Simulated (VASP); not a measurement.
# A vacancy on the Pt site in a supercell of InPt3 (Yixunite), part 2 of 4

Aim: the formation energy and local structure of a vacancy on the Pt site in InPt3 (Yixunite). The start is a cell from a database of measured crystal structures.

VASP 6.6.1, plane waves and PAW; the level of theory is named at each step.

So far. Step 2 (Relaxing the host crystal): The run ended after 3 ionic steps, 0.000 eV below its first step, once forces and stress met EDIFFG = -0.02.

## Step 3: The perfect supercell

Level of this step: PBEsol; plane waves and PAW (Pt, In) (VASP).

System of this step: InPt3 (Yixunite). The cell holds 64 atoms: 48 Pt and 16 In. Its edges and angles: a = 11.288 Å, b = 11.288 Å, c = 11.288 Å, α = 60.0°, β = 60.0°, γ = 60.0°. It derives from InPt3 (Yixunite).

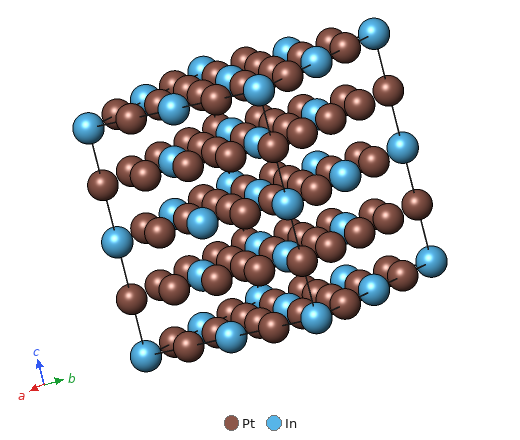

The cell of this step (platinum brown, indium blue). Some periodic images of atoms are drawn too.

The same cell, mesh and cutoff without the defect give the energy to subtract and, in a gapped host, the band edges to count from, so that most errors cancel.

INCAR reads:

```
SYSTEM = InPt3
PREC = Normal
ENCUT = 300
EDIFF = 1E-05
NELM = 120
ISMEAR = 1
SIGMA = 0.2
LREAL = Auto
ALGO = Fast
GGA = PS
NBANDS = 308
LASPH = .TRUE.
LORBIT = 11
LWAVE = .FALSE.
LCHARG = .FALSE.
```

POSCAR reads:

```
InPt3
1.0
    0.0000000000      7.9821166588      7.9821166588
    7.9821166588      0.0000000000      7.9821166588
    7.9821166588      7.9821166588      0.0000000000
Pt In
48 16
Direct
    0.0000000000      0.2500000000      0.0000000000
    0.5000000000      0.2500000000      0.0000000000
    0.0000000000      0.7500000000      0.0000000000
    0.0000000000      0.2500000000      0.5000000000
    0.2500000000      0.5000000000      0.2500000000
    0.5000000000      0.7500000000      0.0000000000
    0.5000000000      0.2500000000      0.5000000000
    0.7500000000      0.5000000000      0.2500000000
    0.0000000000      0.7500000000      0.5000000000
    0.2500000000      0.0000000000      0.2500000000
    0.2500000000      0.5000000000      0.7500000000
    0.5000000000      0.7500000000      0.5000000000
    0.7500000000      0.0000000000      0.2500000000
    0.7500000000      0.5000000000      0.7500000000
    0.2500000000      0.0000000000      0.7500000000
    0.7500000000      0.0000000000      0.7500000000
    0.2500000000      0.0000000000      0.0000000000
    0.7500000000      0.0000000000      0.0000000000
    0.2500000000      0.5000000000      0.0000000000
    0.2500000000      0.0000000000      0.5000000000
    0.5000000000      0.2500000000      0.2500000000
    0.7500000000      0.5000000000      0.0000000000
    0.7500000000      0.0000000000      0.5000000000
    0.0000000000      0.2500000000      0.2500000000
    0.2500000000      0.5000000000      0.5000000000
    0.5000000000      0.7500000000      0.2500000000
    0.5000000000      0.2500000000      0.7500000000
    0.7500000000      0.5000000000      0.5000000000
    0.0000000000      0.7500000000      0.2500000000
    0.0000000000      0.2500000000      0.7500000000
    0.5000000000      0.7500000000      0.7500000000
    0.0000000000      0.7500000000      0.7500000000
    0.0000000000      0.0000000000      0.2500000000
    0.5000000000      0.0000000000      0.2500000000
    0.0000000000      0.5000000000      0.2500000000
    0.0000000000      0.0000000000      0.7500000000
    0.2500000000      0.2500000000      0.5000000000
    0.5000000000      0.5000000000      0.2500000000
    0.5000000000      0.0000000000      0.7500000000
    0.7500000000      0.2500000000      0.5000000000
    0.0000000000      0.5000000000      0.7500000000
    0.2500000000      0.7500000000      0.5000000000
    0.2500000000      0.2500000000      0.0000000000
    0.5000000000      0.5000000000      0.7500000000
    0.7500000000      0.7500000000      0.5000000000
    0.7500000000      0.2500000000      0.0000000000
    0.2500000000      0.7500000000      0.0000000000
    0.7500000000      0.7500000000      0.0000000000
    0.0000000000      0.0000000000      0.0000000000
    0.5000000000      0.0000000000      0.0000000000
    0.0000000000      0.5000000000      0.0000000000
    0.0000000000      0.0000000000      0.5000000000
    0.2500000000      0.2500000000      0.2500000000
    0.5000000000      0.5000000000      0.0000000000
    0.5000000000      0.0000000000      0.5000000000
    0.7500000000      0.2500000000      0.2500000000
    0.0000000000      0.5000000000      0.5000000000
    0.2500000000      0.7500000000      0.2500000000
    0.2500000000      0.2500000000      0.7500000000
    0.5000000000      0.5000000000      0.5000000000
    0.7500000000      0.7500000000      0.2500000000
    0.7500000000      0.2500000000      0.7500000000
    0.2500000000      0.7500000000      0.7500000000
    0.7500000000      0.7500000000      0.7500000000
```

KPOINTS reads:

```
Automatic mesh
0
Gamma
3 3 3
0 0 0
```

The projector-augmented-wave data sets are Pt and In (PBE family, release 64).

Run with:

```
export OMP_NUM_THREADS=5
mpirun -np 1 vasp_std
```

Output:

```text
[banner, memory and clock lines left out]
running    1 mpi-ranks, on    1 nodes
 distrk:  each k-point on    1 cores,    1 groups
 distr:  one band on    1 cores,    1 groups
 Offloading initialized ...    1 GPUs detected
 POSCAR found type information on POSCAR PtIn
 POSCAR found :  2 types and      64 ions
 [... a notice as in an earlier step ...]

 LDA part: xc-table for (Slater+PW92), standard interpolation
 POSCAR, INCAR and KPOINTS ok, starting setup
 FFT: planning ... GRIDC
 FFT: planning ... GRID_SOFT
 FFT: planning ... GRID
 WAVECAR not read
 entering main loop
       N       E                     dE             d eps       ncg     rms          rms(c)
DAV:   1     0.231917134320E+04    0.23192E+04   -0.18020E+05  2464   0.102E+03
DAV:   2    -0.287424038963E+03   -0.26066E+04   -0.24697E+04  2720   0.256E+02
DAV:   3    -0.425375865281E+03   -0.13795E+03   -0.13002E+03  2828   0.519E+01
DAV:   4    -0.429828825281E+03   -0.44530E+01   -0.44145E+01  2904   0.918E+00
DAV:   5    -0.429970249617E+03   -0.14142E+00   -0.14122E+00  3120   0.144E+00    0.723E+01
RMM:   6    -0.408942023101E+03    0.21028E+02   -0.63688E+01  2464   0.144E+01    0.358E+01
RMM:   7    -0.407129068836E+03    0.18130E+01   -0.86635E+00  2614   0.372E+00    0.137E+01
RMM:   8    -0.406754276528E+03    0.37479E+00   -0.16836E+00  2574   0.151E+00    0.227E+00
RMM:   9    -0.406786567236E+03   -0.32291E-01   -0.43185E-01  2655   0.829E-01    0.178E+00
RMM:  10    -0.406787752843E+03   -0.11856E-02   -0.90449E-02  2839   0.334E-01    0.131E+00
RMM:  11    -0.406783240570E+03    0.45123E-02   -0.19559E-02  2671   0.194E-01    0.349E-01
RMM:  12    -0.406783486048E+03   -0.24548E-03   -0.45081E-03  2854   0.729E-02    0.145E-01
RMM:  13    -0.406783501397E+03   -0.15349E-04   -0.64924E-04  2918   0.316E-02    0.103E-01
RMM:  14    -0.406783488167E+03    0.13230E-04   -0.15977E-04  2649   0.180E-02    0.334E-02
RMM:  15    -0.406783492090E+03   -0.39223E-05   -0.36820E-05  1765   0.810E-03
   1 F= -.40678349E+03 E0= -.40675346E+03  d E =-.900938E-01
```

Run time: 1.8 min. Hardware: 1 × NVIDIA H100 80GB HBM3, 81559 MiB with 1 MPI rank of AMD EPYC 7R13 (Zen 3), card shared with another run, shared host; peak memory 2 GiB.

Parts of OUTCAR (step 3):

```text
  LATTYP: Found a face centered cubic cell.
 ALAT       =    15.9642333176

The static configuration has the point symmetry O_h .

 Found      4 irreducible k-points:

   k-points           NKPTS =      4   k-points in BZ     NKDIM =      4   number of bands    NBANDS=    308

   dimension x,y,z NGX =    48 NGY =   48 NGZ =   48
   dimension x,y,z NGXF=    96 NGYF=   96 NGZF=   96

   ENCUT  =  300.0 eV  22.05 Ry    4.70 a.u.  15.94 15.94 15.94*2*pi/ulx,y,z

   NELECT =     528.0000    total number of electrons

 E-fermi :   9.9489

 k-point     1 :       0.0000    0.0000    0.0000
  band No.  band energies     occupation
    ...
    244       9.4344      2.00166
    245       9.4344      2.00166
    246       9.4344      2.00166
    247       9.5939      2.03081
    248       9.9886      0.67141
    249      10.0398      0.31198
    250      10.0398      0.31197
    251      10.0398      0.31197
    252      10.1610     -0.06061
    253      10.1610     -0.06061
    ...

 k-point     2 :       0.3333    0.0000    0.0000
  band No.  band energies     occupation
    ...
    258       9.7691      2.02255
    259       9.7691      2.02254
    260       9.9940      0.62896
    261       9.9940      0.62896
    262       9.9940      0.62894
    263      10.0549      0.22808
    264      10.0976      0.05194
    265      10.1930     -0.07091
    266      10.1930     -0.07091
    267      10.1930     -0.07091
    ...

  Total        0.1374833      0.1374833      0.1374833      0.0000000      0.0000000     -0.0000000
  in kB        0.2165590      0.2165590      0.2165590      0.0000000      0.0000000     -0.0000000
  external PRESSURE =       0.2165590 kB  Pullay stress =       0.0000000 kB

  energy-cutoff  :      300.00
  volume of cell :     1017.15
      direct lattice vectors                 reciprocal lattice vectors
     0.000000000  7.982116659  7.982116659    -0.062640027  0.062640027  0.062640027
     7.982116659  0.000000000  7.982116659     0.062640027 -0.062640027  0.062640027
     7.982116659  7.982116659  0.000000000     0.062640027  0.062640027 -0.062640027

 POSITION                                       TOTAL-FORCE (eV/Angst)
 -----------------------------------------------------------------------------------
      1.99553      0.00000      1.99553        -0.000000      0.000000     -0.000000
      1.99553      3.99106      5.98659        -0.000000      0.000000     -0.000000
      5.98659      0.00000      5.98659        -0.000000     -0.000000     -0.000000
      5.98659      3.99106      1.99553        -0.000000     -0.000000      0.000000
      5.98659      3.99106      5.98659        -0.000000      0.000000     -0.000000
      5.98659      3.99106      9.97765        -0.000000     -0.000000      0.000000
      5.98659      7.98212      5.98659         0.000000      0.000000      0.000000
      5.98659      7.98212      9.97765        -0.000000     -0.000000      0.000000
      9.97765      3.99106      5.98659        -0.000000     -0.000000      0.000000
      1.99553      3.99106      1.99553         0.000000     -0.000000      0.000000
      9.97765      7.98212      5.98659        -0.000000     -0.000000     -0.000000
      9.97765      7.98212      9.97765         0.000000      0.000000      0.000000
      1.99553      7.98212      5.98659         0.000000      0.000000     -0.000000
      9.97765     11.97317      9.97765        -0.000000      0.000000      0.000000
      5.98659      7.98212      1.99553        -0.000000      0.000000      0.000000
      5.98659     11.97317      5.98659         0.000000      0.000000     -0.000000
      0.00000      1.99553      1.99553        -0.000000      0.000000     -0.000000
      0.00000      5.98659      5.98659         0.000000     -0.000000     -0.000000
      3.99106      1.99553      5.98659         0.000000      0.000000      0.000000
      3.99106      5.98659      1.99553         0.000000     -0.000000      0.000000
      3.99106      5.98659      5.98659        -0.000000      0.000000      0.000000
      3.99106      5.98659      9.97765         0.000000     -0.000000      0.000000
      3.99106      9.97765      5.98659         0.000000     -0.000000      0.000000
      3.99106      1.99553      1.99553         0.000000      0.000000     -0.000000
      7.98212      5.98659      5.98659         0.000000      0.000000     -0.000000
      7.98212      5.98659      9.97765        -0.000000      0.000000     -0.000000
      7.98212      9.97765      5.98659         0.000000      0.000000     -0.000000
      7.98212      9.97765      9.97765        -0.000000      0.000000      0.000000
      7.98212      1.99553      5.98659         0.000000     -0.000000     -0.000000
      7.98212      5.98659      1.99553        -0.000000     -0.000000     -0.000000
     11.97317      9.97765      9.97765         0.000000     -0.000000      0.000000
     11.97317      5.98659      5.98659         0.000000     -0.000000      0.000000
      1.99553      1.99553      0.00000        -0.000000     -0.000000     -0.000000
      1.99553      5.98659      3.99106        -0.000000      0.000000     -0.000000
      5.98659      1.99553      3.99106        -0.000000     -0.000000     -0.000000
      5.98659      5.98659      0.00000         0.000000     -0.000000      0.000000
      5.98659      5.98659      3.99106        -0.000000     -0.000000     -0.000000
      5.98659      5.98659      7.98212         0.000000      0.000000      0.000000
[...]
-----------------------------------------------------------------------------------
    total drift:                               -0.000000     -0.000000      0.000000

  FREE ENERGIE OF THE ION-ELECTRON SYSTEM (eV)
  ---------------------------------------------------
  free  energy   TOTEN  =      -406.7834920896 eV

  energy  without entropy=     -406.6933982451  energy(sigma->0) =     -406.75346081

 total charge
# of ion       s       p       d       tot
------------------------------------------
    1        0.624   0.567   8.103   9.294
    2        0.624   0.567   8.103   9.294
    3        0.624   0.567   8.103   9.294
    4        0.624   0.567   8.103   9.294
    5        0.624   0.567   8.103   9.294
    6        0.624   0.567   8.103   9.294
    7        0.624   0.567   8.103   9.294
    8        0.624   0.567   8.103   9.294
    9        0.624   0.567   8.103   9.294
   10        0.624   0.567   8.103   9.294
   11        0.624   0.567   8.103   9.294
   12        0.624   0.567   8.103   9.294
   13        0.624   0.567   8.103   9.294
   14        0.624   0.567   8.103   9.294
   15        0.624   0.567   8.103   9.294
   16        0.624   0.567   8.103   9.294
   17        0.624   0.567   8.103   9.294
   18        0.624   0.567   8.103   9.294
   19        0.624   0.567   8.103   9.294
   20        0.624   0.567   8.103   9.294
   21        0.624   0.567   8.103   9.294
   22        0.624   0.567   8.103   9.294
   23        0.624   0.567   8.103   9.294
   24        0.624   0.567   8.103   9.294
   25        0.624   0.567   8.103   9.294
   26        0.624   0.567   8.103   9.294
   27        0.624   0.567   8.103   9.294
   28        0.624   0.567   8.103   9.294
   29        0.624   0.567   8.103   9.294
   30        0.624   0.567   8.103   9.294
   31        0.624   0.567   8.103   9.294
   32        0.624   0.567   8.103   9.294
   33        0.624   0.567   8.103   9.294
   34        0.624   0.567   8.103   9.294
   35        0.624   0.567   8.103   9.294
   36        0.624   0.567   8.103   9.294
   37        0.624   0.567   8.103   9.294
[...]
--------------------------------------------------
tot         48.794  52.283 395.870 496.947

[... 1 part as in an earlier step ...]

[... 5 further parts left out ...]
```

This step gave:

| Item | Value |
| --- | --- |
| electronic steps | 15 |
| electrons | 528 |
| free energy (TOTEN) | -406.7835 eV |
| energy at zero smearing | -406.7535 eV |
| Fermi energy | 9.949 eV |

The host is treated as a metal, as its relaxation found a gap under 0.3 eV or none, and only the neutral defect is run.

(Continued in part 3 of 4.)

[Lines on the potential files, build, host, timing and source positions are cut from VASP's logs without a mark.]

[Logs are printed without paths, hosts, clocks, repeated set-up lines and the standing remarks that a program may print on its own settings, such as how far it seeks lower states.]

[Hosts, paths, dates, database ids (printed as entryN), source tags and the programs' standing remarks are cut or masked in the printed files.]

[Runs that stopped without an error message from VASP are left out.]

[In band tables of VASP the shares of atoms and orbitals are scaled to a sum of 1 inside the atoms' spheres.]
